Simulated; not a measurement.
# C3H8FN: single points with varied inputs

Aim: run C3H8FN under a spread of inputs, and see what each costs and gives.

Computed with an electronic-structure code, Gaussian basis. Level: the settings change from run to run.

### 1 The molecule

The geometry comes from an earlier relaxation with PBE0-D4 in a triple-zeta def2 set; it is a stationary point, not always the lowest conformer.

SMILES `CC(C)(N)F`, 13 atoms, charge 0, spin multiplicity 1.

Atoms are counted from 1 here; the program's logs count them from 0.

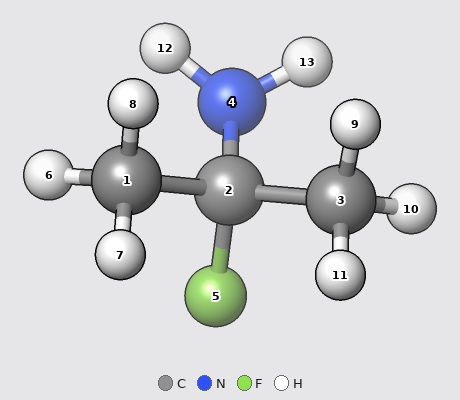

The geometry (carbon grey, nitrogen blue, fluorine green, hydrogen white); atoms are numbered from 1 in the order of the file.

### 2 B3LYP5/6-31G

This run has the search for lower states set to off.

in.yaml reads:

```yaml
crystal:
  periodic: [false, false, false]
  atoms:
    - {symbol: C, position_ang: [-1.349730, -0.009737, -0.286752]}
    - {symbol: C, position_ang: [0.117350, 0.342531, -0.156233]}
    - {symbol: C, position_ang: [1.036182, -0.844118, -0.359188]}
    - {symbol: N, position_ang: [0.391716, 1.024048, 1.051301]}
    - {symbol: F, position_ang: [0.390148, 1.215992, -1.238131]}
    - {symbol: H, position_ang: [-1.957568, 0.887810, -0.150865]}
    - {symbol: H, position_ang: [-1.555834, -0.413178, -1.278314]}
    - {symbol: H, position_ang: [-1.634555, -0.750012, 0.463485]}
    - {symbol: H, position_ang: [0.838454, -1.614336, 0.388907]}
    - {symbol: H, position_ang: [2.076922, -0.523007, -0.273777]}
    - {symbol: H, position_ang: [0.892065, -1.269850, -1.352397]}
    - {symbol: H, position_ang: [-0.403725, 1.232462, 1.629234]}
    - {symbol: H, position_ang: [1.178775, 0.686796, 1.577629]}
basis:
  gaussian: {orbitals: 6-31G}
hamiltonian: {xc: {name: B3LYP5}}
scf: {lower_state_search: off}
```

The run is started by

```
> dft run in.yaml --threads 4 --pin off --events-out ev --progress --plain --max-ram 10444MiB
```

The log of the run:

```text
Functional definition: B3LYP5
  name "B3LYP5"
  cite "Stephens, Devlin, Chabalowski & Frisch, J. Phys. Chem. 98, 11623 (1994) doi:10.1021/j100096a001"
  cite "Becke, Phys. Rev. A 38, 3098 (1988) doi:10.1103/PhysRevA.38.3098"
  cite "Lee, Yang & Parr, Phys. Rev. B 37, 785 (1988) doi:10.1103/PhysRevB.37.785"
  cite "Vosko, Wilk & Nusair, Can. J. Phys. 58, 1200 (1980) doi:10.1139/p80-159"
  parameter a0 = 0.2
  parameter ax = 0.72
  parameter ac = 0.81
  exchange = (1 - a0 - ax)*slater_x + ax*b88_x + a0*exact_x
  correlation = (1 - ac)*vwn5_c + ac*lyp_c
these checks for a lower state are left out or cut short: stability, starts, cluster_reference, orbital_swaps, neighbouring_geometries, increment
844 factors; integrals over basis functions are off by at most 1.9e-4 eV
mean field evaluation 1: about -7433.8397 eV, gradient 6.3e1 eV
mean field evaluation 2: about -7430.7829 eV, gradient 7.2e1 eV
mean field evaluation 4: about -7442.3842 eV, gradient 2.0e0 eV
mean field evaluation 8: about -7442.6227 eV, gradient 9.0e-2 eV
mean field evaluation 16: about -7442.6228 eV, gradient 3.9e-6 eV
mean field -7442.62278167 eV, -273.5113424353 hartree, gradient 4.0e-6 eV, S^2 0.000000; 0 other end points of the search recorded, 0 dependent functions left out
reference -7442.62296531 eV, -273.5113491841 hartree; 21, 21 occupied and 40, 40 virtual orbitals, 844 factors
Total energy: -7442.62296531 eV, -273.5113491841 hartree
Checks for a lower state left out: stability, starts, cluster_reference, orbital_swaps, neighbouring_geometries, increment
```

Wall time 0.5 s (4 threads of AMD EPYC 7B13, shared host).

### 3 SPW92/def2-SVPD

Set apart from the defaults: atoms shaken by 0.15 Å, a point charge of 1.00 e beside it.

in.yaml reads:

```yaml
crystal:
  periodic: [false, false, false]
  atoms:
    - {symbol: C, position_ang: [-1.335323, 0.082303, -0.308586]}
    - {symbol: C, position_ang: [0.045123, 0.239911, -0.310350]}
    - {symbol: C, position_ang: [1.272179, -0.915534, -0.453509]}
    - {symbol: N, position_ang: [0.328190, 1.098623, 1.195510]}
    - {symbol: F, position_ang: [0.530559, 1.222239, -1.370496]}
    - {symbol: H, position_ang: [-1.923005, 0.791310, -0.202329]}
    - {symbol: H, position_ang: [-1.606522, -0.504609, -1.182130]}
    - {symbol: H, position_ang: [-1.873836, -0.645021, 0.733221]}
    - {symbol: H, position_ang: [0.829134, -1.587061, 0.149995]}
    - {symbol: H, position_ang: [2.097240, -0.768686, -0.241758]}
    - {symbol: H, position_ang: [0.818685, -1.231200, -1.008487]}
    - {symbol: H, position_ang: [-0.303662, 1.403439, 1.346392]}
    - {symbol: H, position_ang: [1.052362, 0.516429, 1.647704]}
basis:
  gaussian: {orbitals: def2-SVPD, point_charges: [{charge: 1.00, position_ang: [4.863, -0.005, -0.694]}]}
hamiltonian: {xc: {name: SPW92}}
output: {forces: true}
```

Same command.

The log of the run (excerpt; [...] marks lines left out):

```text
Functional definition: SPW92
  name "SPW92"
  cite "Dirac, Proc. Camb. Phil. Soc. 26, 376 (1930) doi:10.1017/S0305004100016108"
  cite "Slater, Phys. Rev. 81, 385 (1951) doi:10.1103/PhysRev.81.385"
  cite "Perdew & Wang, Phys. Rev. B 45, 13244 (1992) doi:10.1103/PhysRevB.45.13244"
[...]
1379 factors; their error is unknown
[...]
mean field -7369.50890974 eV, -270.8244572003 hartree, gradient 6.0e-5 eV, S^2 0.000000; 0 other end points of the search recorded, 0 dependent functions left out
[...]
reference -7369.50895478 eV, -270.8244588557 hartree; 21, 21 occupied and 146, 146 virtual orbitals, 1379 factors
Total energy: -7369.50895478 eV, -270.8244588557 hartree
Atom 0 at    -1.335323     0.082303    -0.308586 Å, force     1.556188   -11.259751     1.074895 eV/Å
Atom 1 at     0.045123     0.239911    -0.310350 Å, force     7.868788     5.043557     3.961306 eV/Å
[...]
Atom 3 at     0.328190     1.098623     1.195510 Å, force    35.549387   -19.333038   -13.742122 eV/Å
Atom 4 at     0.530559     1.222239    -1.370496 Å, force    -1.357251    -1.776734     1.621498 eV/Å
Atom 5 at    -1.923005     0.791310    -0.202329 Å, force    -5.521185     8.281014     0.723980 eV/Å
Atom 6 at    -1.606522    -0.504609    -1.182130 Å, force    -0.689473    -0.375843    -0.737275 eV/Å
Atom 7 at    -1.873836    -0.645021     0.733221 Å, force     2.109731     1.689095    -2.879328 eV/Å
Atom 8 at     0.829134    -1.587061     0.149995 Å, force    -0.961784    -3.010244     4.132097 eV/Å
Atom 9 at     2.097240    -0.768686    -0.241758 Å, force    14.973457     3.223040     2.979111 eV/Å
Atom 10 at     0.818685    -1.231200    -1.008487 Å, force   -13.435873   -11.555988   -22.855974 eV/Å
Atom 11 at    -0.303662     1.403439     1.346392 Å, force   -34.242791    16.306521     9.717738 eV/Å
Atom 12 at     1.052362     0.516429     1.647704 Å, force    -1.435379     0.944445     0.593381 eV/Å
Dipole moment:    -0.686286    -0.596712     0.353611 e Å
```

It took 1.1 s on 4 threads of AMD EPYC 7B13, shared host.

Largest force 42.736 eV/Å, dipole 4.69 D.

### 4 B2GP-PLYP/def2-TZVPP

Options: relativity set to scalar, the search for lower states set to off.

in.yaml reads:

```yaml
crystal:
  periodic: [false, false, false]
  atoms:
    - {symbol: C, position_ang: [-1.349730, -0.009737, -0.286752]}
    - {symbol: C, position_ang: [0.117350, 0.342531, -0.156233]}
    - {symbol: C, position_ang: [1.036182, -0.844118, -0.359188]}
    - {symbol: N, position_ang: [0.391716, 1.024048, 1.051301]}
    - {symbol: F, position_ang: [0.390148, 1.215992, -1.238131]}
    - {symbol: H, position_ang: [-1.957568, 0.887810, -0.150865]}
    - {symbol: H, position_ang: [-1.555834, -0.413178, -1.278314]}
    - {symbol: H, position_ang: [-1.634555, -0.750012, 0.463485]}
    - {symbol: H, position_ang: [0.838454, -1.614336, 0.388907]}
    - {symbol: H, position_ang: [2.076922, -0.523007, -0.273777]}
    - {symbol: H, position_ang: [0.892065, -1.269850, -1.352397]}
    - {symbol: H, position_ang: [-0.403725, 1.232462, 1.629234]}
    - {symbol: H, position_ang: [1.178775, 0.686796, 1.577629]}
basis:
  gaussian: {orbitals: def2-TZVPP}
hamiltonian: {xc: {name: B2GP-PLYP}, pseudopotentials: {relativity: scalar}}
scf: {lower_state_search: off}
output: {forces: true}
```

Same command.

The log of the run (excerpt; [...] marks lines left out):

```text
Functional definition: B2GP-PLYP
  name "B2GP-PLYP"
  cite "Karton, Tarnopolsky, Lamère, Schatz & Martin, J. Phys. Chem. A 112, 12868 (2008) doi:10.1021/jp801805p"
  cite "Becke, Phys. Rev. A 38, 3098 (1988) doi:10.1103/PhysRevA.38.3098"
  cite "Lee, Yang & Parr, Phys. Rev. B 37, 785 (1988) doi:10.1103/PhysRevB.37.785"
[...]
1583 factors; integrals over basis functions are off by at most 1.1e-3 eV
[...]
mean field -7437.94902196 eV, -273.3395849342 hartree, gradient 3.9e-6 eV, S^2 0.000000; 0 other end points of the search recorded, 0 dependent functions left out
5 core orbitals not correlated: weight in the atoms' cores, before any rotation towards them, 1.000 or more for the frozen orbitals, at most 0.000 for the correlated occupied ones
reference -7437.94914261 eV, -273.3395893679 hartree; 16, 16 occupied and 246, 246 virtual orbitals, 1583 factors
[...]
Atom 4 at     0.390148     1.215992    -1.238131 Å, force     0.018565     0.058743    -0.064591 eV/Å
Atom 5 at    -1.957568     0.887810    -0.150865 Å, force     0.097176    -0.130462    -0.013251 eV/Å
Atom 6 at    -1.555834    -0.413178    -1.278314 Å, force     0.035474     0.061426     0.145772 eV/Å
Atom 7 at    -1.634555    -0.750012     0.463485 Å, force     0.046387     0.112499    -0.107736 eV/Å
Atom 8 at     0.838454    -1.614336     0.388907 Å, force     0.028059     0.118844    -0.107303 eV/Å
Atom 9 at     2.076922    -0.523007    -0.273777 Å, force    -0.157679    -0.041196    -0.005462 eV/Å
Atom 10 at     0.892065    -1.269850    -1.352397 Å, force     0.018478     0.067744     0.146241 eV/Å
Atom 11 at    -0.403725     1.232462     1.629234 Å, force     0.119984    -0.040282    -0.067257 eV/Å
Atom 12 at     1.178775     0.686796     1.577629 Å, force    -0.123378     0.042855    -0.058844 eV/Å
Dipole moment:    -0.133669    -0.422294     0.436481 e Å
Checks for a lower state left out: starts, cluster_reference, orbital_swaps, neighbouring_geometries, increment
```

Run time: 14 s. Hardware: 4 threads of AMD EPYC 7B13, shared host; peak memory 0.94 GiB.

Largest force 0.223 eV/Å, dipole 2.99 D.

### 5 r2SCAN50/def2-SVP

This run has a grid of angular degree 11, D4 dispersion, high accuracy.

in.yaml: that of step 4 with these lines changed.

```diff
@@ -17,5 +17,4 @@
 basis:
-  gaussian: {orbitals: def2-TZVPP}
-hamiltonian: {xc: {name: B2GP-PLYP}, pseudopotentials: {relativity: scalar}}
-scf: {lower_state_search: off}
-output: {forces: true}
+  gaussian: {orbitals: def2-SVP, final_grid: {core_spheres: 5, valence_spheres: 4, degree: 11}}
+hamiltonian: {xc: {name: r2SCAN50}, dispersion: d4}
+accuracy: high
```

The command is unchanged.

The log of the run (excerpt; [...] marks lines left out):

```text
Functional definition: r2SCAN50
  name "r2SCAN50"
  cite "Bursch, Neugebauer, Ehlert & Grimme, J. Chem. Phys. 156, 134105 (2022) doi:10.1063/5.0086040"
  cite "Furness, Kaplan, Ning, Perdew & Sun, J. Phys. Chem. Lett. 11, 8208 (2020) doi:10.1021/acs.jpclett.0c02405"
  cite "Furness, Kaplan, Ning, Perdew & Sun, J. Phys. Chem. Lett. 11, 9248 (2020) doi:10.1021/acs.jpclett.0c03077"
  parent r2scan
[...]
2754 factors; integrals over basis functions are off by at most 3.5e-9 eV
[...]
mean field -7437.71099371 eV, -273.3308375573 hartree, gradient 1.5e-8 eV, S^2 0.000000; 0 other end points of the search recorded, 0 dependent functions left out
reference -7437.71099385 eV, -273.3308375625 hartree; 21, 21 occupied and 89, 89 virtual orbitals, 2754 factors
Total energy: -7437.78070488 eV, -273.3333993957 hartree
```

Wall time 2 s (4 threads of AMD EPYC 7B13, shared host); peak memory 0.44 GiB.

### 6 CAM-B3LYP/def2-TZVPP

This run has unrestricted orbitals, atoms shaken by 0.08 Å.

in.yaml reads:

```yaml
crystal:
  periodic: [false, false, false]
  atoms:
    - {symbol: C, position_ang: [-1.268606, -0.066231, -0.366925]}
    - {symbol: C, position_ang: [0.147500, 0.434923, -0.114152]}
    - {symbol: C, position_ang: [0.983465, -0.910228, -0.266189]}
    - {symbol: N, position_ang: [0.532319, 0.975544, 0.972467]}
    - {symbol: F, position_ang: [0.475499, 1.271526, -1.218733]}
    - {symbol: H, position_ang: [-1.834546, 0.920703, -0.194267]}
    - {symbol: H, position_ang: [-1.712462, -0.331487, -1.256715]}
    - {symbol: H, position_ang: [-1.674143, -0.717445, 0.340185]}
    - {symbol: H, position_ang: [0.665530, -1.541520, 0.372952]}
    - {symbol: H, position_ang: [2.126952, -0.560310, -0.506545]}
    - {symbol: H, position_ang: [1.104570, -1.320554, -1.222718]}
    - {symbol: H, position_ang: [-0.364765, 1.242871, 1.558685]}
    - {symbol: H, position_ang: [1.128832, 0.605087, 1.547695]}
basis:
  gaussian: {orbitals: def2-TZVPP}
magnetization: {spin_polarized: true, initial_magnetization: 0}
hamiltonian: {xc: {name: CAM-B3LYP}}
output: {forces: true}
```

The command is unchanged.

The log of the run (excerpt; [...] marks lines left out):

```text
Functional definition: CAM-B3LYP
  name "CAM-B3LYP"
  cite "Yanai, Tew & Handy, Chem. Phys. Lett. 393, 51 (2004) doi:10.1016/j.cplett.2004.06.011"
  cite "Iikura, Tsuneda, Yanai & Hirao, J. Chem. Phys. 115, 3540 (2001) doi:10.1063/1.1383587"
  cite "Becke, Phys. Rev. A 38, 3098 (1988) doi:10.1103/PhysRevA.38.3098"
  cite "Lee, Yang & Parr, Phys. Rev. B 37, 785 (1988) doi:10.1103/PhysRevB.37.785"
  cite "Vosko, Wilk & Nusair, Can. J. Phys. 58, 1200 (1980) doi:10.1139/p80-159"
[...]
  # Exact exchange under (alpha + beta erf(omega r))/r, Becke's under what is left of 1/r.
[...]
1323 factors; their error is unknown
351 factors; integrals over basis functions are off by at most 1.1e-5 eV
[...]
mean field -7445.61020535 eV, -273.6211282308 hartree, gradient 7.1e-5 eV, S^2 0.000000; 0 other end points of the search recorded, 0 dependent functions left out
[...]
Atom 3 at     0.532319     0.975544     0.972467 Å, force    -7.245499     6.537142     4.228984 eV/Å
Atom 4 at     0.475499     1.271526    -1.218733 Å, force    -0.267449    -0.004743    -0.216634 eV/Å
Atom 5 at    -1.834546     0.920703    -0.194267 Å, force     0.044849    -1.142736     0.067806 eV/Å
Atom 6 at    -1.712462    -0.331487    -1.256715 Å, force     0.544713    -0.811733    -2.653688 eV/Å
Atom 7 at    -1.674143    -0.717445     0.340185 Å, force    -0.036243    -1.164404     1.526660 eV/Å
Atom 8 at     0.665530    -1.541520     0.372952 Å, force    -1.123199    -4.481554     4.817195 eV/Å
Atom 9 at     2.126952    -0.560310    -0.506545 Å, force    -1.839330    -0.741453     2.626704 eV/Å
Atom 10 at     1.104570    -1.320554    -1.222718 Å, force    -1.870820    -0.894213    -1.819787 eV/Å
Atom 11 at    -0.364765     1.242871     1.558685 Å, force     2.646128    -0.030913    -1.233304 eV/Å
Atom 12 at     1.128832     0.605087     1.547695 Å, force     4.332006    -2.829657     3.320128 eV/Å
Dipole moment:    -0.220853    -0.401658     0.473614 e Å
```

Run time: 6.5 s. Hardware: 4 threads of AMD EPYC 7B13, shared host; peak memory 1 GiB.

Largest force 10.636 eV/Å, dipole 3.17 D, ⟨S²⟩ 0.000.

### 7 wB97/def2-SVP

Set apart from the defaults: charge -1, multiplicity 2, a point charge of -1.00 e beside it, high accuracy.

in.yaml reads:

```yaml
crystal:
  periodic: [false, false, false]
  atoms:
    - {symbol: C, position_ang: [-1.349730, -0.009737, -0.286752]}
    - {symbol: C, position_ang: [0.117350, 0.342531, -0.156233]}
    - {symbol: C, position_ang: [1.036182, -0.844118, -0.359188]}
    - {symbol: N, position_ang: [0.391716, 1.024048, 1.051301]}
    - {symbol: F, position_ang: [0.390148, 1.215992, -1.238131]}
    - {symbol: H, position_ang: [-1.957568, 0.887810, -0.150865]}
    - {symbol: H, position_ang: [-1.555834, -0.413178, -1.278314]}
    - {symbol: H, position_ang: [-1.634555, -0.750012, 0.463485]}
    - {symbol: H, position_ang: [0.838454, -1.614336, 0.388907]}
    - {symbol: H, position_ang: [2.076922, -0.523007, -0.273777]}
    - {symbol: H, position_ang: [0.892065, -1.269850, -1.352397]}
    - {symbol: H, position_ang: [-0.403725, 1.232462, 1.629234]}
    - {symbol: H, position_ang: [1.178775, 0.686796, 1.577629]}
basis:
  gaussian: {orbitals: def2-SVP, point_charges: [{charge: -1.00, position_ang: [5.346, 0.521, 0.837]}]}
total_charge: -1
magnetization: {spin_polarized: true, initial_magnetization: 1}
hamiltonian: {xc: {name: wB97}}
accuracy: high
```

Same command.

The log of the run (excerpt; [...] marks lines left out):

```text
Functional definition: wB97
  name "wB97"
  cite "Chai & Head-Gordon, J. Chem. Phys. 128, 084106 (2008) doi:10.1063/1.2834918"
  cite "Becke, J. Chem. Phys. 107, 8554 (1997) doi:10.1063/1.475007"
[...]
  # The coefficients of nought are those of the uniform gas.
[...]
      + integral(e_c_pw_opposite_spin*poly(b97_u_opposite, 1, cos1, cos2, cos3, cos4))
2756 factors; integrals over basis functions are off by at most 3.5e-9 eV
592 factors; integrals over basis functions are off by at most 2.7e-9 eV
[...]
mean field -7435.80991961 eV, -273.2609743725 hartree, gradient 6.1e-8 eV, S^2 0.751029; 6 other end points of the search recorded, 0 dependent functions left out
reference -7435.80991945 eV, -273.2609743669 hartree; 22, 21 occupied and 88, 89 virtual orbitals, 2756 factors
Total energy: -7435.80991945 eV, -273.2609743669 hartree
```

It took 23 s on 4 threads of AMD EPYC 7B13, shared host; peak memory 0.99 GiB.

⟨S²⟩ 0.751.

### 8 MP2/aug-pcseg-2

Options: atoms shaken by 0.03 Å, relativity set to scalar.

in.yaml reads:

```yaml
crystal:
  periodic: [false, false, false]
  atoms:
    - {symbol: C, position_ang: [-1.382928, -0.020452, -0.266488]}
    - {symbol: C, position_ang: [0.132146, 0.357730, -0.122536]}
    - {symbol: C, position_ang: [1.048424, -0.845881, -0.359771]}
    - {symbol: N, position_ang: [0.401456, 0.999216, 1.037916]}
    - {symbol: F, position_ang: [0.372935, 1.234041, -1.196807]}
    - {symbol: H, position_ang: [-1.931094, 0.897106, -0.161931]}
    - {symbol: H, position_ang: [-1.519030, -0.383012, -1.262412]}
    - {symbol: H, position_ang: [-1.655543, -0.787636, 0.444899]}
    - {symbol: H, position_ang: [0.858237, -1.557296, 0.361123]}
    - {symbol: H, position_ang: [2.062798, -0.502849, -0.265260]}
    - {symbol: H, position_ang: [0.881498, -1.174941, -1.296918]}
    - {symbol: H, position_ang: [-0.441377, 1.280216, 1.632274]}
    - {symbol: H, position_ang: [1.184996, 0.633141, 1.566551]}
basis:
  gaussian: {orbitals: aug-pcseg-2}
hamiltonian: {xc: {name: HF}, pseudopotentials: {relativity: scalar}}
correlation: {method: mp2}
output: {forces: true}
```

Launched as before.

The log of the run (excerpt; [...] marks lines left out):

```text
Functional definition: HF
  name "HF"
  cite "Fock, Z. Phys. 61, 126 (1930) doi:10.1007/BF01340294"
  parent pbe
[...]
2484 factors; integrals over basis functions are off by at most 1.0e-3 eV
[...]
mean field -7412.26596651 eV, -272.3957500548 hartree, gradient 2.5e-6 eV, S^2 0.000000; 0 other end points of the search recorded, 0 dependent functions left out
5 core orbitals not correlated: weight in the atoms' cores, before any rotation towards them, 1.000 or more for the frozen orbitals, at most 0.000 for the correlated occupied ones
reference -7412.26596651 eV, -272.3957500548 hartree; 16, 16 occupied and 393, 393 virtual orbitals, 2484 factors
second order -26.92716432 eV of doubles, -0.00000000 eV of singles
[...]
Total energy: -7439.19313083 eV, -273.3853050917 hartree
Relativity: scalar
[...]
Atom 3 at     0.401456     0.999216     1.037916 Å, force    -1.082942     1.453939     3.625252 eV/Å
Atom 4 at     0.372935     1.234041    -1.196807 Å, force     0.101765     0.323261    -0.600460 eV/Å
Atom 5 at    -1.931094     0.897106    -0.161931 Å, force    -0.486749     0.236486     0.253543 eV/Å
Atom 6 at    -1.519030    -0.383012    -1.262412 Å, force    -0.250060    -0.272126    -0.569761 eV/Å
Atom 7 at    -1.655543    -0.787636     0.444899 Å, force    -0.145704     0.070341     0.211728 eV/Å
Atom 8 at     0.858237    -1.557296     0.361123 Å, force    -0.417177    -1.706867     1.422924 eV/Å
Atom 9 at     2.062798    -0.502849    -0.265260 Å, force     0.501660     0.074038    -0.035745 eV/Å
Atom 10 at     0.881498    -1.174941    -1.296918 Å, force    -0.414036    -1.363263    -3.065516 eV/Å
Atom 11 at    -0.441377     1.280216     1.632274 Å, force     2.099687    -0.657975    -1.238121 eV/Å
Atom 12 at     1.184996     0.633141     1.566551 Å, force    -0.443879     0.321098     0.011185 eV/Å
Dipole moment:    -0.120988    -0.404171     0.445428 e Å
```

It took 36 s on 4 threads of AMD EPYC 7B13, shared host; peak memory 2.6 GiB.

Largest force 4.053 eV/Å, dipole 2.95 D.

(Continued in part 2 of 2.)
